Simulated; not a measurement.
# Sr3LaNi2O8: field-gradient calculation (part 1 of 2)

The run: field-gradient calculation of Sr3LaNi2O8 (Amm2, 14 atoms in the cell). Method and program: DFT, PBE, plane waves, PAW, spin-polarised.

The structure derives from a Materials Project entry. Some settings of this run were made unusual or wrong on purpose.

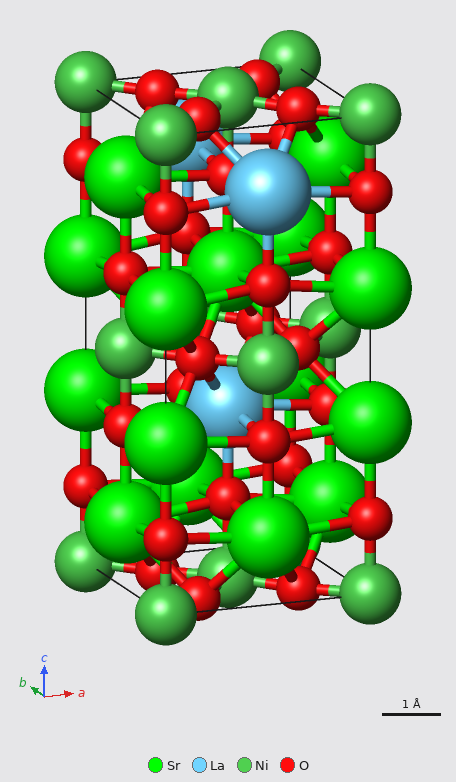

The input geometry (ball-and-stick view of the cell 2 times as large as that of the calculation, set on its symmetry axes, seen slightly off an axis).

**Input file**
```yaml
crystal:
  lattice:
    - [3.8360371, 0.0, 0.0]
    - [0.0, 1.9176241, 4.3367933]
    - [0.0, -1.9176241, 4.3367933]
  atoms:
    - { symbol: Sr, position: [0.0, 0.641369, 0.641369] }
    - { symbol: Sr, position: [0.0, 0.361004, 0.361004] }
    - { symbol: Sr, position: [0.5, 0.858163, 0.858163] }
    - { symbol: La, position: [0.5, 0.138682, 0.138682] }
    - { symbol: Ni, position: [0.5, 0.497187, 0.497187], spin: 1.5 }
    - { symbol: Ni, position: [0.0, 0.998292, 0.998292], spin: 1.5 }
    - { symbol: O, position: [0.745155, 0.248218, 0.758092] }
    - { symbol: O, position: [0.254845, 0.758092, 0.248218] }
    - { symbol: O, position: [0.254845, 0.248218, 0.758092] }
    - { symbol: O, position: [0.745155, 0.758092, 0.248218] }
    - { symbol: O, position: [0.0, 0.841426, 0.841426] }
    - { symbol: O, position: [0.5, 0.332806, 0.332806] }
    - { symbol: O, position: [0.5, 0.658465, 0.658465] }
    - { symbol: O, position: [0.0, 0.159987, 0.159987] }
magnetization:
  spin_polarized: true
kpoints:
  mp_grid: { grid: [6, 7, 7] }
scf:
  occupations: { method: fermi_dirac, width: 0.05 }
  max_iter: 80
hamiltonian:
  xc: pbe
  pseudopotentials: { kind: paw }
output:
  forces: true
  stress: true
  populations: true
  efg:
    quadrupole_moments_barn: { Sr: 0.305, La: 0.206, Ni: 0.162, O: -0.02558 }
    contact_densities: true
```

Machine: 1 thread of AMD EPYC (Zen 5), 128 GiB of memory available, shared host.

Run as:
```bash
dft run input.yaml --threads 1 --pin off --max-ram 3072MiB --backend cpu --events-out ev --progress --plain --runs-dir out
```

**The program's output**
```
La: projections on atomic orbitals take those of the free atom [Kr 4d10] 4f0 5s2 5p6 5d1 6s2, of charge +0.00 (hamiltonian.pseudopotentials.projection_atoms); the dataset's partial waves leave at most 1.9e-5 of an orbital's norm unspanned inside its sphere
Sr, La: output.efg is read without spin–orbit coupling, which moves field gradients at and beside such atoms by some per cent and up to a factor of two; PAW files take it under magnetization.noncollinear and magnetization.spin_orbit
Engine: dft, x86_64-unknown-linux-gnu
Pseudopotentials: kind: paw
Pseudopotential: Sr, paw, valence charge 10, recommended cutoff 420 eV (normal), Sr.paw
Pseudopotential: La, paw, valence charge 11, recommended cutoff 420 eV (normal), La.paw
Pseudopotential: Ni, paw, valence charge 18, recommended cutoff 420 eV (normal), Ni.paw
Pseudopotential: O, paw, valence charge 6, recommended cutoff 420 eV (normal), O.paw
Functional definition: PBE
  parameter kappa = 0.804
  parameter beta = 0.06672455060314922
  exchange = pbe_x(kappa = kappa, mu = beta*pi^2/3)
  correlation = pbe_c(beta = beta)
Crystal: 14 atoms, lattice volume = 63.804 Å³
Basis set: ecut = 420 eV, 1241 PW (Γ), exchange–correlation on 54×64×64 points (8 copies of the dense FFT grid, shifted against one another)
Bands: 78, of which v1, the nominal top of the filled ones, is band 63 counted from 1 (62 counted from 0)
Symmetry: 4 space group operations
Space group: Amm2 (ITA 38), of the structure as read, at distance tolerance 4.0e-5 Å
Magnetic group: BNS 38.187 (UNI 285), of the structure as read, at distance tolerance 4.0e-5 Å
k-points: 64 of 294 (time reversal used)
Non-local potential: Sr, projectors of the file, l = 0: 3, l = 1: 2, l = 2: 2
Non-local potential: La, projectors of the file, l = 0: 3, l = 1: 2, l = 2: 2, l = 3: 3
Non-local potential: Ni, projectors of the file, l = 0: 3, l = 1: 2, l = 2: 3, l = 3: 1
Non-local potential: O, projectors of the file, l = 0: 2, l = 1: 2, l = 2: 1
PAW form: soft (Blöchl's): semilocal exchange-correlation on the pseudo side does not see the compensation charge
PAW one-centre angular grid: Sr, 110 points (default); XC on 64 Gauss nodes
PAW one-centre angular grid: La, 590 points (default); XC on 64 Gauss nodes
PAW one-centre angular grid: Ni, 590 points (default); XC on 64 Gauss nodes
PAW one-centre angular grid: O, 110 points (default); XC on 64 Gauss nodes
Initial density: superposition of atomic densities (chi_scale 0.1, normalization cell, long waves kept (reshape's long-wave potential 0.00 eV rms))
Starting moments: Σ|m| = 3 μB on 2 of 14 sites
Initial wavefunctions: pseudopotential atomic-orbital guess
Functional: x = pbe(κ = 0.804, μ = 0.2195149727645171), c = pbe(β = 0.06672455060314922)
SCF iter   1: F=—  HF=-32908.458767 eV  |F-HF|=—  |Δ(HF+E_count)|=         —  Δρ=4.97e-1 (↑4.97e-1 ↓3.15e-1)  dr2=3.88e2  dr2_m=6.51e0  M=0.425 μB ∫|m|=0.545 μB  β_m=0.30  ethr=3.10e-3  ⟨swp⟩=7.7  Hψ=51959  notcnv=0  defer=136
Mixer restart at iter 1: flushing history
preconditioner: auto → Kerker (q_TF=auto, 3.052 Å⁻¹)  [metal: Δε(μ)=0.002 eV  Ē_g=22.602 eV  σ=0.050 eV  W_gap=0.01  n_scr=26 (ndim 8)  ℏωp=48.5 eV  f_vac=0.000  D(μ)=4.58/eV (n_scr^D=50)]
spin=Collinear: Kerker preconditioning applied to the charge; magnetization (m = ρ↑ − ρ↓) channel mixes plain (no charge-response kernel on spin).
SCF iter   2: F=—  HF=-32831.389238 eV  |F-HF|=—  |Δ(HF+E_count)|=    7.71e1  Δρ=2.64e-1 (↑1.15e-1 ↓2.64e-1)  dr2=3.45e1  dr2_m=4.99e0  M=0.003 μB ∫|m|=0.123 μB  β_m=0.27  ethr=3.10e-3  ⟨swp⟩=5.6  Hψ=32838  notcnv=0  defer=676
SCF iter   3: F=—  HF=-32847.912844 eV  |F-HF|=—  |Δ(HF+E_count)|=    1.65e1  Δρ=1.42e-1 (↑7.35e-2 ↓1.42e-1)  dr2=8.80e0  dr2_m=3.13e0  M=0.011 μB ∫|m|=0.111 μB  β_m=0.56  ethr=3.10e-3  ⟨swp⟩=4.1  Hψ=25218  notcnv=0  defer=1164
SCF iter   4: F=—  HF=-32896.610368 eV  |F-HF|=—  |Δ(HF+E_count)|=    4.87e1  Δρ=7.56e-2 (↑4.36e-2 ↓7.56e-2)  dr2=4.75e0  dr2_m=1.77e-1  M=0.010 μB ∫|m|=0.032 μB  β_m=0.58  ethr=3.10e-3  ⟨swp⟩=4.1  Hψ=23436  notcnv=0  defer=1167
SCF iter   5: F=—  HF=-32905.337566 eV  |F-HF|=—  |Δ(HF+E_count)|=    8.73e0  Δρ=4.47e-2 (↑3.48e-2 ↓4.47e-2)  dr2=3.26e0  dr2_m=1.59e-2  M=0.004 μB ∫|m|=0.013 μB  β_m=0.79  ethr=3.10e-3  ⟨swp⟩=3.5  Hψ=16927  notcnv=0  defer=1089
SCF iter   6: F=—  HF=-32908.187625 eV  |F-HF|=—  |Δ(HF+E_count)|=    2.85e0  Δρ=2.84e-2 (↑2.45e-2 ↓2.84e-2)  dr2=1.89e0  dr2_m=3.64e-3  M=0.002 μB ∫|m|=0.004 μB  β_m=0.75  ethr=2.61e-3  ⟨swp⟩=3.1  Hψ=13595  notcnv=0  defer=1067
SCF iter   7: F=—  HF=-32908.291831 eV  |F-HF|=—  |Δ(HF+E_count)|=   1.04e-1  Δρ=1.91e-2 (↑1.54e-2 ↓1.91e-2)  dr2=7.29e-1  dr2_m=2.75e-3  M=0.002 μB ∫|m|=0.004 μB  β_m=0.59  ethr=1.51e-3  ⟨swp⟩=3.4  Hψ=14777  notcnv=0  defer=1002
SCF iter   8: F=—  HF=-32908.241670 eV  |F-HF|=—  |Δ(HF+E_count)|=   5.02e-2  Δρ=9.92e-3 (↑7.11e-3 ↓9.92e-3)  dr2=1.96e-1  dr2_m=2.10e-3  M=0.003 μB ∫|m|=0.004 μB  β_m=0.65  ethr=5.83e-4  ⟨swp⟩=3.6  Hψ=15451  notcnv=0  defer=900
SCF iter   9: F=—  HF=-32908.229022 eV  |F-HF|=—  |Δ(HF+E_count)|=   1.26e-2  Δρ=1.35e-3 (↑1.12e-3 ↓1.35e-3)  dr2=3.02e-3  dr2_m=4.80e-5  M=0.001 μB ∫|m|=0.001 μB  β_m=0.72  ethr=1.57e-4  ⟨swp⟩=3.9  Hψ=17458  notcnv=0  defer=887
SCF iter  10: F=—  HF=-32908.229842 eV  |F-HF|=—  |Δ(HF+E_count)|=   8.20e-4  Δρ=6.69e-4 (↑6.69e-4 ↓5.95e-4)  dr2=5.80e-4  dr2_m=3.81e-6  M=0.000 μB ∫|m|=0.000 μB  β_m=0.83  ethr=2.42e-6  ⟨swp⟩=2.6  Hψ=19573  notcnv=0  defer=849
SCF iter  11: F=—  HF=-32908.230322 eV  |F-HF|=—  |Δ(HF+E_count)|=   4.81e-4  Δρ=4.28e-4 (↑4.28e-4 ↓4.04e-4)  dr2=2.61e-4  dr2_m=1.27e-7  M=0.000 μB ∫|m|=0.000 μB  β_m=0.79  ethr=4.64e-7  ⟨swp⟩=2.2  Hψ=15558  notcnv=0  defer=849
SCF iter  12: F=—  HF=-32908.230277 eV  |F-HF|=—  |Δ(HF+E_count)|=   4.57e-5  Δρ=1.84e-4 (↑1.60e-4 ↓1.84e-4)  dr2=6.74e-5  dr2_m=1.02e-7  M=0.000 μB ∫|m|=0.000 μB  β_m=0.79  ethr=2.09e-7  ⟨swp⟩=2.0  Hψ=17902  notcnv=0  defer=849
SCF iter  13: F=—  HF=-32908.230451 eV  |F-HF|=—  |Δ(HF+E_count)|=   1.74e-4  Δρ=6.10e-5 (↑5.50e-5 ↓6.10e-5)  dr2=7.80e-6  dr2_m=1.19e-8  M=0.000 μB ∫|m|=0.000 μB  β_m=0.90  ethr=5.39e-8  ⟨swp⟩=2.2  Hψ=14950  notcnv=0  defer=849
SCF iter  14: F=—  HF=-32908.230454 eV  |F-HF|=—  |Δ(HF+E_count)|=   2.95e-6  Δρ=2.90e-5 (↑2.74e-5 ↓2.90e-5)  dr2=1.43e-6  dr2_m=5.02e-10  M=0.000 μB ∫|m|=0.000 μB  β_m=0.86  ethr=6.24e-9  ⟨swp⟩=2.1  Hψ=16295  notcnv=0  defer=849
SCF iter  15: F=—  HF=-32908.230454 eV  |F-HF|=—  |Δ(HF+E_count)|=   1.61e-7  Δρ=3.85e-6 (↑3.80e-6 ↓3.85e-6)  dr2=3.77e-8  dr2_m=5.00e-12  M=0.000 μB ∫|m|=0.000 μB  β_m=0.84  ethr=1.15e-9  ⟨swp⟩=2.1  Hψ=16307  notcnv=0  defer=849
SCF iter  16: F=-32908.230454 eV  HF=-32908.230454 eV  |F-HF|=1.61e-8  |Δ(HF+E_count)|=   1.03e-8  Δρ=2.58e-6 (↑2.58e-6 ↓2.58e-6)  dr2=1.67e-8  dr2_m=5.65e-13  M=0.000 μB ∫|m|=0.000 μB  ethr=3.01e-11  ⟨swp⟩=12.7  Hψ=55617  notcnv=0
SCF 1 converged in 16 iterations: F = -32908.230454 eV  dr2 = 1.67e-8
  greatest PAW one-centre occupation: 1.181 electrons in one spin orbital (limit 2), on the Ni atom at site 5 (counted from 0), in its partial waves of l = 2
```

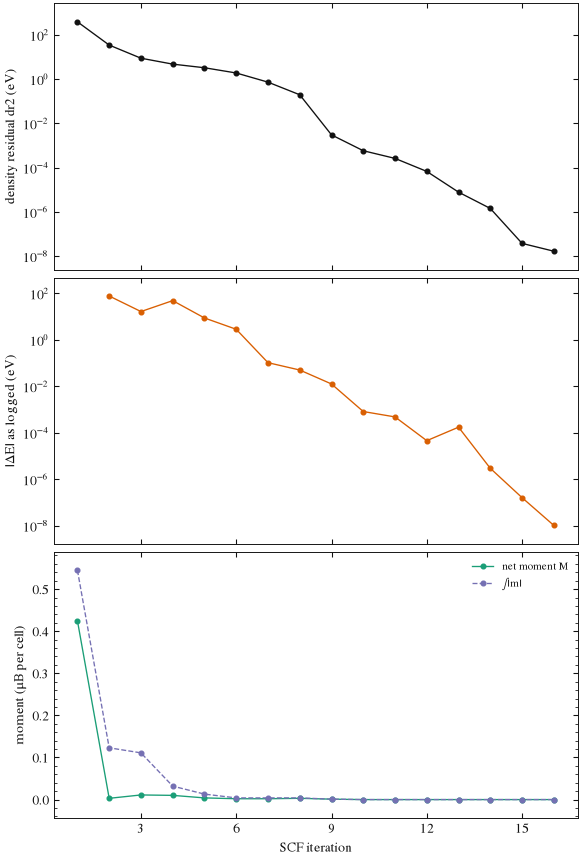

Convergence of the self-consistent field: density residual dr2, size of the energy change and magnetic moment against the SCF iteration. The residual falls at every step. The net moment goes from 0.4 to 0.0 μB per cell, and ∫|m| falls to zero.

```
WARN: the starting moments were not kept: the SCF closed with an absolute magnetisation of 8.3e-7 μB, where they sum to 3 μB in size (2 sites). That is at most 0.1 of that sum. Measured as dr2_m measures the in/out step, that magnetisation stands 1.3e-13 eV from none, at or under the dr2_threshold of 1.0e-7 eV: it is no larger than a step whose dr2_m would equal this threshold. The system may hold no moment; this SCF shows only that its start led to no more than that. To try another start: raise the starting moments (crystal.atoms[].spin, magnetization.per_species, magnetization.initial_magnetization, or on a non-collinear deck that types none of these the spinor_matrix: blocks that start its atoms; where the total moment is fixed, keep their sum and leave initial_magnetization as it is; typed ones take the place of any that the run laid by itself, positive ones on a crystal's lanthanoids without a Hubbard term where scf.initial_density.shell_occupations: [] is typed) or, if the notice of its spin-set hold's release reads "site moments contracting" or "site moments show no strong build", lengthen the hold (scf.mixing.spin_hold: { on: { confirm: 4 } }). Each may lead to a state that holds a moment. A second SCF, from the converged charge density, with the starting moments and any scf.initial_density.shell_occupations laid on it anew, would have followed, and was not run: the deck does not ask for one (magnetization.retry_lost_moments is false, the default). To let it run, set magnetization.retry_lost_moments: true and run the deck again, where that key's refused combinations let it; where memory then withholds it, that run's warning says so.
SCF converged after 16 iterations
Magnetization: 0.0000 μB (62.5000 up, 62.5000 down)
Absolute magnetization: 0.0000 μB (∫|ρ↑−ρ↓|, with the PAW one-centre terms)
Spin contamination: 0.0000 ħ² per cell (⟨S²⟩ above its minimum at these occupations)
Per-site moments (μB) at R_I (Å): [(4.594383449232461e-10, 0.7157748322049328), (1.0462356248925103e-8, 0.7192095724985325), (7.132819871061018e-11, 0.7144903824493053), (7.502339066153499e-8, 0.69454742161959), (3.862231525824035e-8, 0.5600080232466155), (5.518700915942496e-8, 0.5596699982584635), (4.7022115101597965e-8, 0.5596699982584635), (4.7022115028921824e-8, 0.5596699982584635), (4.7022115041143444e-8, 0.5596699982584635), (4.7022115051064866e-8, 0.5596699982584635), (1.8561108930258776e-8, 0.5612437196831846), (7.812618303958279e-8, 0.5881312960440226), (8.449442153326585e-8, 0.5770292136158549), (4.820784314686146e-8, 0.578521178930888)]
Free energy (F): -32908.230454 eV
Harris-Foulkes:  -32908.230454 eV  (|F-HF|=1.61e-8)
Internal energy: -32908.203939 eV  (E = F + TS)
E sigma→0 (E₀):  -32908.217196 eV
Entropy (-TS):   -0.026515 eV (-1.894 meV/atom)
Fermi energy:    40.346274 eV
--- Per-component energies (eV) ---
  E_band       = 1896.817860
  E_kinetic    = 3551.285165
  E_local      = -10861.647574  (includes V_loc(G=0)·N_el)
  E_nonlocal   = 2539.778768
  E_hartree    = 5025.551709
  E_xc         = -1577.090600
  E_vxc        = -1818.565729  (∫ρ·V_xc dr)
  E_paw        = -18083.319277  (= ΣΔE_a)
  E_vpaw       = -1565.172817  (= ΣTr[D̂ρ^β])
  E_aug_tail   = 0.022954  (compensation charges beyond the density's cutoff)
  E_ewald      = -13502.785084
  E_smearing   = -0.026515  (= −TS)
  E_closure    = -0.000000  (closes the sum)
  Σ components = -32908.230454   (vs F -32908.230454, Δ=0.00e0)
```

The run behind this (14 atoms in its input) took 72 s (wall time) on one thread of AMD EPYC 9R45 (Zen 5). The machine was shared, so the time is rough. The program was a development build.
